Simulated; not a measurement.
Single-point calculation, with input and output: C2H5NSi

System: C2H5NSi.
Method: RKS PBE0-D4/def2-TZVPP.

The geometry comes from this level: PBE0-D4/def2-TZVP.

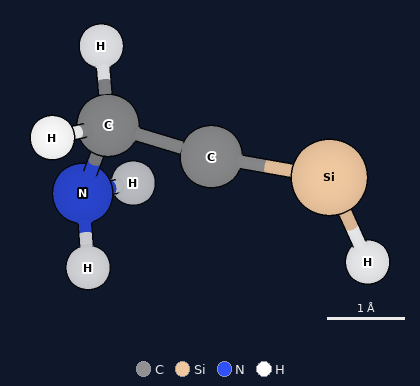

The structure as given in the input (ball-and-stick view, seen at a tilt).

Input
```yaml
crystal:
  periodic: [false, false, false]
  atoms:
    - {symbol: C, position_ang: [0.487043, 0.218710, 0.723139]}
    - {symbol: C, position_ang: [0.320061, 0.434863, -0.700333]}
    - {symbol: Si, position_ang: [0.348998, 0.858950, -2.317273]}
    - {symbol: N, position_ang: [-0.590429, -0.735844, 1.024202]}
    - {symbol: H, position_ang: [-0.791310, 0.069568, -2.890347]}
    - {symbol: H, position_ang: [0.343430, 1.114348, 1.334908]}
    - {symbol: H, position_ang: [1.443907, -0.233119, 1.001199]}
    - {symbol: H, position_ang: [-0.474080, -1.576999, 0.469723]}
    - {symbol: H, position_ang: [-1.488618, -0.334773, 0.777378]}
basis:
  gaussian: {orbitals: def2-TZVPP}
hamiltonian: {xc: pbe0, dispersion: d4}
output: {orbitals: {seedname: orbitals}}
```

Machine: 2 threads of Arm Neoverse V1, 23 GiB of memory available, shared host.

Launch command:
```bash
dft run in.yaml --threads 2 --pin off --events-out ev --progress --plain --max-ram 4352MiB
```

What the program printed
```
Functional definition: PBE0
  name "PBE0"
  cite "Adamo & Barone, J. Chem. Phys. 110, 6158 (1999) doi:10.1063/1.478522"
  cite "Perdew, Burke & Ernzerhof, Phys. Rev. Lett. 77, 3865 (1996) doi:10.1103/PhysRevLett.77.3865"
  parent pbe
  parameter a = 0.25
  parameter kappa = 0.804
  parameter beta = 0.06672455060314922
  exchange = (1 - a)*pbe_x(kappa = kappa, mu = beta*pi^2/3) + a*exact_x
  correlation = pbe_c(beta = beta)
1101 factors; their error is unknown
mean field evaluation 1: about -11494.4275 eV, gradient 8.4e1 eV
mean field evaluation 2: about -11365.3453 eV, gradient 1.9e2 eV
mean field evaluation 4: about -11511.5949 eV, gradient 2.2e1 eV
mean field evaluation 8: about -11512.9532 eV, gradient 2.4e-1 eV
mean field evaluation 16: about -11512.9712 eV, gradient 2.2e-4 eV
mean field -11512.97118121 eV, -423.0938871374 hartree, gradient 5.6e-5 eV, S^2 0.000000; 0 other end points of the search recorded, 0 dependent functions left out
reference -11512.97121016 eV, -423.0938882012 hartree; 19, 19 occupied and 186, 186 virtual orbitals, 1101 factors
Total energy: -11513.11600740 eV, -423.0992094017 hartree
```

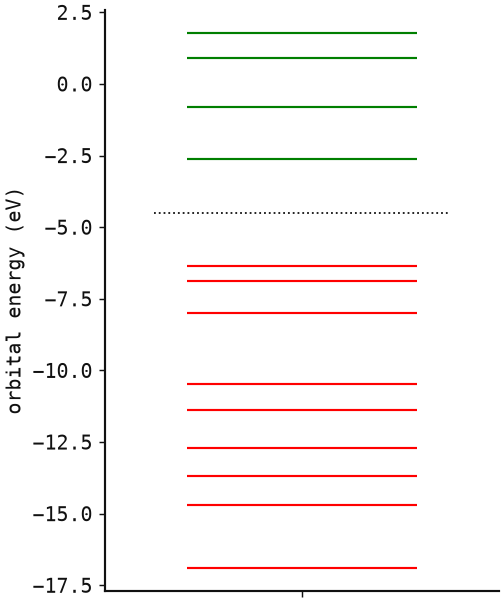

Orbital energies near the frontier; the dotted line parts filled from empty levels, and levels within 0.02 eV of each other stand side by side. Highest filled −6.35 eV, lowest empty −2.63 eV, 3.72 eV apart.

Summary

- outcome: converged
- total energy: −11513.1160 eV
- mean-field energy: −11512.9712 eV
- dispersion energy: −0.1448 eV
- SCF solution under orbital rotations: stable
- HOMO: −6.35 eV
- LUMO: −2.63 eV
- wall time: 3.5 s (CPU time 6.7 s)
- peak memory: 0.37 GiB
